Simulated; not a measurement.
# Which band structure is which?

SnO and SnS in single layers of one structure, both calculated with the PBE functional. They differ in one element alone, O and S, which stand in one column of the periodic table. Each panel has its zero at its own valence-band top.

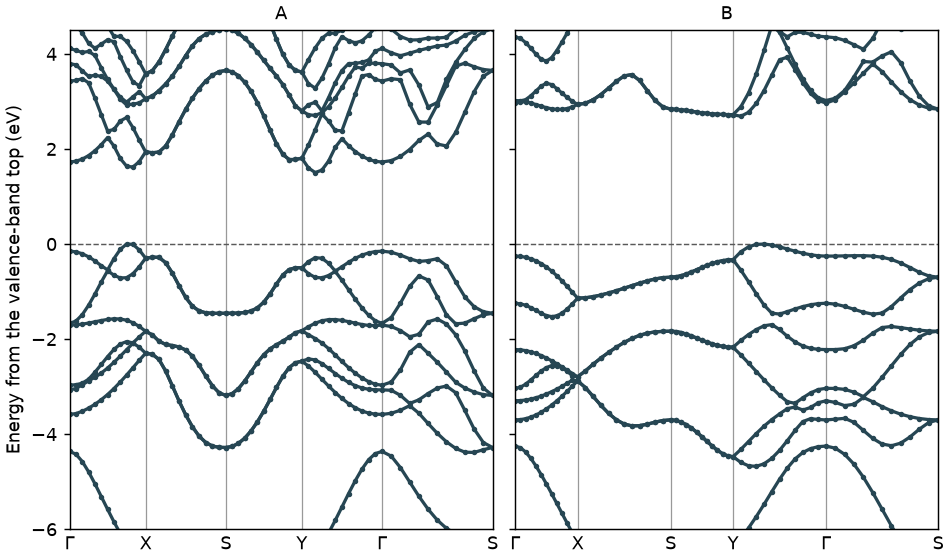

**Which panel shows which compound? The gap falls down the column in these runs.**

A is SnS and B is SnO.

| compound | a (Å) | gap on the path (eV) | kind | valence top | conduction bottom |
| --- | --- | --- | --- | --- | --- |
| SnO | 5.02 | 2.69 | indirect | between Y and Γ (about 33 % of the way from Y) | between Y and Γ (about 8 % of the way from Y) |
| SnS | 4.30 | 1.50 | indirect | between X and Γ (about 25 % of the way from X) | between Y and Γ (about 17 % of the way from Y) |

Both gaps are indirect on this path. Spin–orbit coupling is left out, which matters most for the heaviest of them.

Run times and hardware (SCF and bands, PBE, 4 atoms, cutoff 420 eV), on shared hosts:

| formula | k-mesh | hardware | wall time |
| --- | --- | --- | --- |
| SnO | 6×8×1 | 4 threads of Arm Neoverse V1 | 11 s |
| SnS | 6×7×1 | 4 threads of Intel Xeon Platinum 8375C at 2.90GHz (Ice Lake) | 7 s |
